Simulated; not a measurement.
# CsI (Pm-3m): phonons and vibrational spectra

Aim: the phonons of CsI (Pm-3m) at a cell relaxed beforehand at this level. After the zone centre comes a 4×4×4 q mesh on a 8×8×8 k mesh.

Method: DFT PBEsol, scalar-relativistic, plane waves, PAW; PAW set soft_1.

## (1) Set-up

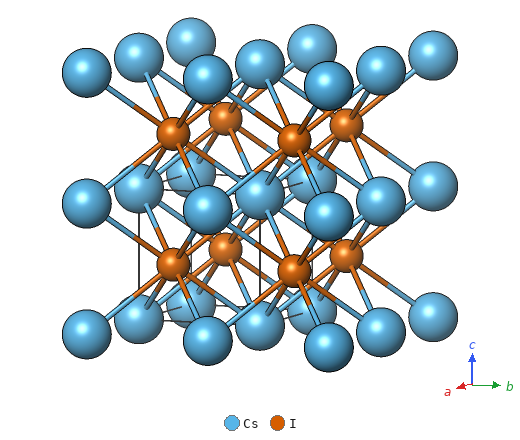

The starting structure, seen slightly off an axis (caesium blue, iodine orange). 2×2×2 cells are drawn. Some periodic images of atoms are drawn too.

Structure file:

```cif
data_structure
_symmetry_space_group_name_H-M 'P 1'
_symmetry_Int_Tables_number 1
_cell_length_a 4.5070
_cell_length_b 4.5070
_cell_length_c 4.5070
_cell_angle_alpha 90.000
_cell_angle_beta 90.000
_cell_angle_gamma 90.000
_cell_volume 91.55
loop_
_atom_site_label
_atom_site_type_symbol
_atom_site_fract_x
_atom_site_fract_y
_atom_site_fract_z
_atom_site_occupancy
Cs1 Cs 0.00000 0.00000 0.00000 1
I2 I 0.50000 0.50000 0.50000 1
```

## (2) Zone-centre response

The cell comes from relaxations at this level that are not shown. The zone centre comes first: it holds the modes that light can see, as far as symmetry allows. The response to a homogeneous field gives the Born charges and the dielectric tensor, and its change with displacement the Raman tensors.

Input file input.yaml:

```yaml
crystal:
  lattice:
    - [4.5070059733, 0.0, 0.0]
    - [0.0, 4.5070059733, 0.0]
    - [0.0, 0.0, 4.5070059733]
  atoms:
    - { symbol: Cs, position: [0.0, 0.0, 0.0] }
    - { symbol: I, position: [0.5, 0.5, 0.5] }
kpoints:
  mp_grid: { grid: [8, 8, 8] }
hamiltonian:
  xc: pbesol
  pseudopotentials: { kind: paw, paw: { folder: soft_1 }, xc_functional: pbe }
scf:
  occupations: { method: fixed }
output:
  eigenvalues: true
phonons:
  method: dfpt
  dielectric: true
  rigid_motions: translations
  raman: true
```

Launch:

```bash
$ dft run input.yaml --threads 4 --pin off --max-ram 10240MiB --backend cpu --events-out ev --progress --plain --runs-dir out
```

Numbers of over 12 decimals in the logs are rounded to 6 here.

Output:

```text
Engine: dft, aarch64-unknown-linux-gnu
Pseudopotentials: kind: paw
Pseudopotential: Cs, paw, valence charge 9, recommended cutoff 420 eV (normal), soft_1/Cs.paw
Pseudopotential: I, paw, valence charge 17, recommended cutoff 420 eV (normal), soft_1/I.paw
Functional definition: PBEsol
  exchange = pbesol_x
  correlation = pbesol_c
Crystal: 2 atoms, lattice volume = 91.551 Å³
Basis set: ecut = 420 eV, 1791 PW (Γ), exchange–correlation on 64×64×64 points (8 copies of the dense FFT grid, shifted against one another)
Bands: 17, of which v1, the nominal top of the filled ones, is band 13 counted from 1 (12 counted from 0)
Symmetry: 48 space group operations
k-points: 75 of 512 (irreducible under 8 space group operations, time reversal used)
Non-local potential: Cs, projectors of the file, l = 0: 3, l = 1: 2, l = 2: 2, l = 3: 2
Non-local potential: I, projectors of the file, l = 0: 2, l = 1: 2, l = 2: 2, l = 3: 1
PAW form: soft (Blöchl's): semilocal exchange-correlation on the pseudo side does not see the compensation charge
PAW frozen core: Cs, regenerated for the run's functional, and the local potential with it (the file was generated under x = pbe(κ = 0.804, μ = 0.219515), c = pbe(β = 0.066725))
PAW frozen core: I, regenerated for the run's functional, and the local potential with it (the file was generated under x = pbe(κ = 0.804, μ = 0.219515), c = pbe(β = 0.066725))
PAW one-centre angular grid: Cs, 194 points (default); XC on 64 Gauss nodes
PAW one-centre angular grid: I, 590 points (default); XC on 64 Gauss nodes
Initial density: superposition of atomic densities (chi_scale 0.1, normalization cell, long waves kept (reshape's long-wave potential 0.00 eV rms))
Initial wavefunctions: pseudopotential atomic-orbital guess
Functional: x = pbesol(κ = 0.804, μ = 0.123457), c = pbesol(β = 0.046)
SCF iter   1: F=—  HF=-13022.597625 eV  |F-HF|=—  |Δ(HF+E_count)|=         —  Δρ=3.71e-2  dr2=3.10e0  ethr=3.10e-3  ⟨swp⟩=4.6  Hψ=5988  notcnv=0  defer=128
preconditioner: auto → Resta (q_TF=auto, 2.212 Å⁻¹)  ε∞=2.9  [insulator: Δε(μ)=2.190 eV  Ē_g=10.426 eV  n_scr=18 (ndim 8)  ℏωp=14.5 eV  f_vac=0.001  ε∞_Penn≈2.9]
SCF iter   2: F=—  HF=-13021.512783 eV  |F-HF|=—  |Δ(HF+E_count)|=    1.08e0  Δρ=1.23e-2  dr2=3.42e-1  ethr=3.10e-3  ⟨swp⟩=3.1  Hψ=3711  notcnv=0  defer=108
SCF iter   3: F=—  HF=-13021.396111 eV  |F-HF|=—  |Δ(HF+E_count)|=   1.17e-1  Δρ=3.34e-3  dr2=1.66e-2  ethr=1.31e-3  ⟨swp⟩=3.6  Hψ=2191  notcnv=0  defer=133
SCF iter   4: F=—  HF=-13021.400873 eV  |F-HF|=—  |Δ(HF+E_count)|=   4.76e-3  Δρ=1.05e-3  dr2=1.66e-3  ethr=6.37e-5  ⟨swp⟩=3.0  Hψ=2702  notcnv=0  defer=145
SCF iter   5: F=—  HF=-13021.401042 eV  |F-HF|=—  |Δ(HF+E_count)|=   1.69e-4  Δρ=1.69e-4  dr2=2.67e-5  ethr=6.38e-6  ⟨swp⟩=2.2  Hψ=1968  notcnv=0  defer=145
SCF iter   6: F=—  HF=-13021.401097 eV  |F-HF|=—  |Δ(HF+E_count)|=   5.54e-5  Δρ=2.47e-5  dr2=6.33e-7  ethr=1.03e-7  ⟨swp⟩=2.0  Hψ=1883  notcnv=0  defer=145
SCF iter   7: F=—  HF=-13021.401100 eV  |F-HF|=—  |Δ(HF+E_count)|=   2.31e-6  Δρ=4.84e-6  dr2=2.67e-8  ethr=2.44e-9  ⟨swp⟩=2.0  Hψ=1875  notcnv=0  defer=133
SCF iter   8: F=—  HF=-13021.401100 eV  |F-HF|=—  |Δ(HF+E_count)|=   3.51e-8  Δρ=1.04e-6  dr2=9.07e-10  ethr=1.03e-10  ⟨swp⟩=2.0  Hψ=2250  notcnv=0  defer=135
SCF iter   9: F=-13021.401100 eV  HF=-13021.401100 eV  |F-HF|=2.00e-11  |Δ(HF+E_count)|=  2.20e-10  Δρ=1.64e-7  dr2=2.59e-11  ethr=1.00e-12  ⟨swp⟩=12.3  Hψ=9594  notcnv=0
SCF 1 converged in 9 iterations: F = -13021.401100 eV  dr2 = 2.59e-11
  greatest PAW one-centre occupation: 0.999 electrons in one spin orbital (limit 2), on the I atom at site 1 (counted from 0), in its partial waves of l = 2
DFPT response loops at Γ: preconditioner auto → none (the input reference at scf.mixing.eps_inf says where Resta's filter doesn't serve); β = 0.50; Broyden in place of MSR1
── the response to a field inside a basis, on 8×8×8 k-points: an SCF that follows is theirs, and a resumed run solves both again ──
Bands: 14, of which v1, the nominal top of the filled ones, is band 13 counted from 1 (12 counted from 0)
k-points: 20
Initial density: handed on by an earlier stage of this run
Initial wavefunctions: pseudopotential atomic-orbital guess (no wavefunctions were taken with the density)
Eigensolver: Dense (20 Hₖ)
SCF iter   1: F=—  HF=-13021.392636 eV  |F-HF|=—  |Δ(HF+E_count)|=         —  Δρ=6.70e-5  dr2=8.17e-7  ethr=1.00e-1
preconditioner: auto → Resta (q_TF=auto, 2.212 Å⁻¹)  ε∞=3.1  [insulator: Δε(μ)=4.233 eV  Ē_g=9.942 eV  n_scr=18 (ndim 8)  ℏωp=14.5 eV  f_vac=0.006  ε∞_Penn≈3.1]
SCF iter   2: F=—  HF=-13021.392638 eV  |F-HF|=—  |Δ(HF+E_count)|=   1.98e-6  Δρ=3.52e-5  dr2=2.47e-7  ethr=3.14e-9
SCF iter   3: F=—  HF=-13021.392639 eV  |F-HF|=—  |Δ(HF+E_count)|=   8.32e-7  Δρ=2.32e-6  dr2=7.44e-9  ethr=9.51e-10
SCF iter   4: F=—  HF=-13021.392639 eV  |F-HF|=—  |Δ(HF+E_count)|=   5.76e-9  Δρ=8.23e-7  dr2=6.13e-10  ethr=2.86e-11
SCF iter   5: F=-13021.392639 eV  HF=-13021.392639 eV  |F-HF|=5.28e-11  |Δ(HF+E_count)|=   1.22e-9  Δρ=1.48e-7  dr2=2.26e-11  ethr=2.36e-12
SCF 1 converged in 5 iterations: F = -13021.392639 eV  dr2 = 2.26e-11
DFPT response loops at Γ: mixed as the last ones told, above
DFPT response loops at Γ: mixed as the last ones told, above
SCF converged after 9 iterations
Free energy (F): -13021.401100 eV
Harris-Foulkes:  -13021.401100 eV  (|F-HF|=2.00e-11)
Internal energy: -13021.401100 eV  (E = F + TS)
E sigma→0 (E₀):  -13021.401100 eV
Fermi energy:    4.284588 eV
--- Per-component energies (eV) ---
  E_band       = -426.367564
  E_kinetic    = 304.261612
  E_local      = -2578.562510  (includes V_loc(G=0)·N_el)
  E_nonlocal   = 142.401068
  E_hartree    = 1146.966877
  E_xc         = -285.844729
  E_vxc        = -249.181950  (∫ρ·V_xc dr)
  E_paw        = -9682.141546  (= ΣΔE_a)
  E_vpaw       = -339.217209  (= ΣTr[D̂ρ^β])
  E_aug_tail   = -0.002477  (compensation charges beyond the density's cutoff)
  E_ewald      = -2069.035693
  E_core_change = 0.556300  (= ΣΔE_core)
  E_smearing   = -0.000000  (= −TS)
  E_closure    = -0.000000  (closes the sum)
  Σ components = -13021.401100   (vs F -13021.401100, Δ=0.00e0)
--- Band table (eV; the first three rows and the last of 75) ---
  k-point 0: bands = [... 9 lower, -2.6874, 4.2055, 4.2055, 4.2055, 8.1298, 8.3179, 8.3179, 12.1379]
  k-point 1: bands = [... 9 lower, -2.6762, 3.8828, 4.1794, 4.1794, 8.4148, 8.4833, 8.7137, 12.0635]
  k-point 2: bands = [... 9 lower, -2.6490, 3.2686, 4.1151, 4.1151, 8.6965, 9.2670, 9.7062, 11.9981]
  k-point 74: bands = [... 9 lower, -2.9747, 2.8578, 2.8578, 2.8578, 11.4849, 11.4849, 11.4849, 12.2995]
--- Phonons (Γ-DFPT): 2 representative perturbations + reference, on 75 of 512 k-points (Σ response iterations 6) ---
  k mesh reduced under 8 symmetry operations, with k and −k counted as one. Each operation leaves every solved perturbation unchanged. A smaller set is not considered because the run solves the response to a homogeneous field
  ASR residual: 1.689e-4 → 0.000e0 eV/Å²; symmetrization residual: 1.261e-5 eV/Å²
  ASR residual per site (eV/Å²): 1.15e-5 1.69e-4
  Γ frequencies (cm⁻¹): 0.00 0.00 0.00 58.36 58.36 58.36
  ε∞ (high-frequency dielectric tensor):
        3.498805    -0.000000     0.000000
       -0.000000     3.498805     0.000000
        0.000000     0.000000     3.498805
  ε⁰ (static dielectric tensor: ions relaxed, cell fixed):
        7.754046    -0.000000     0.000000
       -0.000000     7.754046     0.000000
        0.000000     0.000000     7.754046
  ε⁰ − ε∞ (ionic part):
        4.255241    -0.000000     0.000000
       -0.000000     4.255241     0.000000
        0.000000     0.000000     4.255241
  softest optical mode at Γ: 58.36 cm⁻¹; the repairs (sum rule, projections) moved no ω² at Γ by more than (0.72 cm⁻¹)²
  Born effective charges Z* (e; rows j = field, columns β = displacement):
    site 0:
         1.32304    0.00000    0.00000
        -0.00000    1.32304    0.00000
         0.00000    0.00000    1.32304
    site 1:
        -1.32304   -0.00000    0.00000
         0.00000   -1.32304    0.00000
         0.00000   -0.00000   -1.32304
  Z* charge neutrality: 1.191e-3 e pre-enforcement
  solved inside a basis spanned on kpoints, on 8×8×8 k-points transformed towards the longest dipole: ε∞ is read to err by 1.0e-2, Z* by 1.8e-2 e (field_mesh: kpoints solves on kpoints); Z* is corrected for what the basis lacks
  Raman tensors (in the event stream and the table raman_tensors.tsv): an entry may err by 1.7e-3 Å², one of the second-order susceptibility by 4.8e-19 pm/V (basis, points and sum rule); their sum over the sites missed zero by 2.915e-20 Å² ahead of its enforcement
  optical modes at Γ without the LO–TO term, one row a degenerate level:
      ω (cm⁻¹)  modes    IR ((D/Å)²/amu)  static Raman (Å⁴/amu)  depolarisation
         58.36      3             1.8662                 0.0000               —
  optical modes at Γ + LO–TO along q̂ = [1.0000, 0.0000, 0.0000]:
      ω (cm⁻¹)  modes    IR ((D/Å)²/amu)  static Raman (Å⁴/amu)  depolarisation
         58.36      2             1.2442                 0.0000               —
         86.88      1             0.6221                 0.0000               —
  optical modes at Γ + LO–TO along q̂ = [0.0000, 1.0000, 0.0000]:
      ω (cm⁻¹)  modes    IR ((D/Å)²/amu)  static Raman (Å⁴/amu)  depolarisation
         58.36      2             1.2442                 0.0000               —
         86.88      1             0.6221                 0.0000               —
  optical modes at Γ + LO–TO along q̂ = [0.0000, 0.0000, 1.0000]:
      ω (cm⁻¹)  modes    IR ((D/Å)²/amu)  static Raman (Å⁴/amu)  depolarisation
         58.36      2             1.2442                 0.0000               —
         86.88      1             0.6221                 0.0000               —
```

Elapsed: 70 s, on 4 threads of Arm Neoverse V1, shared host; peak memory 0.92 GiB; 4.5 min of CPU time.

In the SCF lines HF is the Harris–Foulkes energy and dr2 the Hartree energy of the density residual, in eV; the loop may stop once dr2 is under the threshold and the program's other checks hold. Hψ counts applications of the Hamiltonian.

Numbers from this step:

```yaml
gap_on_the_k_mesh: 3.845 eV
volume_per_atom: 45.78 Å³
sum_rule_residual_before_enforcement: 1.69e-4 eV/Å²
miss_of_the_charge_sum_rule: 0.001191 e
estimated_error_of_the_dielectric_tensor: 0.01043
estimated_error_of_the_born_charges: 0.01834 e
point_group: m-3m
highest_optical_mode_at_the_zone_centre_no_lo_to_term: 58.36 cm⁻¹
lowest_optical_zone_centre_mode: 58.36 cm⁻¹
mean_high_frequency_dielectric_constant: 3.499
largest_born_charge_third_of_the_trace: 1.323 e
mean_static_dielectric_constant: 7.754
top_of_the_zone_centre_spectrum_with_the_field: 86.88 cm⁻¹
```

Without the LO-TO term. Patterns of degenerate modes are one choice out of their space. Modes at Γ, with each element's share of the kinetic energy:

```
mode  frequency (cm⁻¹)  symmetry  Cs %  I %
   1               0.0  acoustic    51   49
   2               0.0  acoustic    51   49
   3               0.0  acoustic    51   49
   4              58.4       T1u    49   51
   5              58.4       T1u    49   51
   6              58.4       T1u    49   51
```

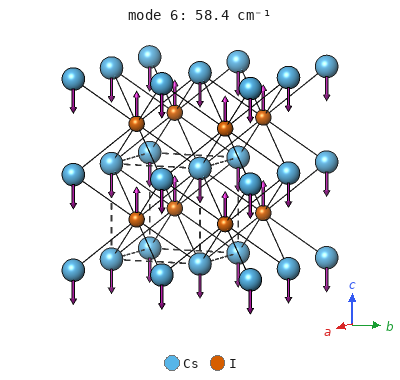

Displacement patterns of mode 6 at Γ; arrows are exaggerated. 2×2×2 cells are drawn. Some periodic images of atoms are drawn too.

Optical modes at the zone centre, without and with the macroscopic field of the longitudinal modes; each column is sorted by frequency, so a row need not hold one and the same mode. Modes with and without the field, by row:

```
rank among optical modes  no field (cm⁻¹)  q along (1, 0, 0) (cm⁻¹)
                       1             58.4                      58.4
                       2             58.4                      58.4
                       3             58.4                      86.9
```

Born charge (rows field, columns displacement) (e), principal values of the symmetric part by kind of site:

```
atom  atoms with these values    low  middle   high   mean
 Cs1                        1   1.32    1.32   1.32   1.32
  I2                        1  -1.32   -1.32  -1.32  -1.32
```

In full for Cs1:

```
1.32 0.00 0.00
0.00 1.32 0.00
0.00 0.00 1.32
```

High-frequency dielectric tensor:

```
3.50 0.00 0.00
0.00 3.50 0.00
0.00 0.00 3.50
```

Static dielectric tensor (ions relaxed, fixed cell):

```
7.75 0.00 0.00
0.00 7.75 0.00
0.00 0.00 7.75
```

Transverse modes. Infrared lines, with heights relative to the strongest:

```
position (cm⁻¹)  label  relative intensity
             58    T1u                 100
```

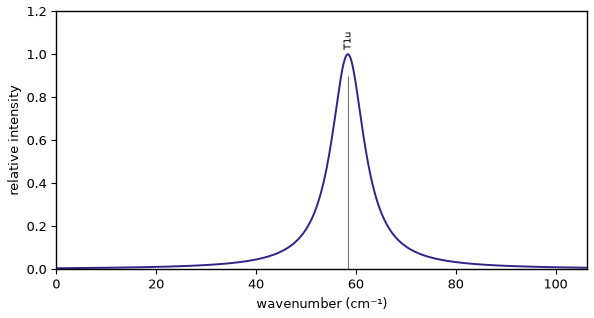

The infrared spectrum, broadened with Lorentzians of width 8 cm⁻¹; bars mark the lines.

Before it was imposed, the acoustic sum rule was missed by 1.7e-4 eV/Å² and the charge sum rule by 0.0012 e. Small misses are needed for a sound result but don't prove that mesh and cutoff are converged. The lowest optical mode is real, 58.4 cm⁻¹.

[end of part 1 of 2]

[Logs are printed without paths, hosts, clocks, repeated set-up lines and the standing remarks that a program may print on its own settings, such as how far it seeks lower states.]

[Hosts, paths, dates, database ids (printed as entryN), source tags and the programs' standing remarks are cut or masked in the printed files.]
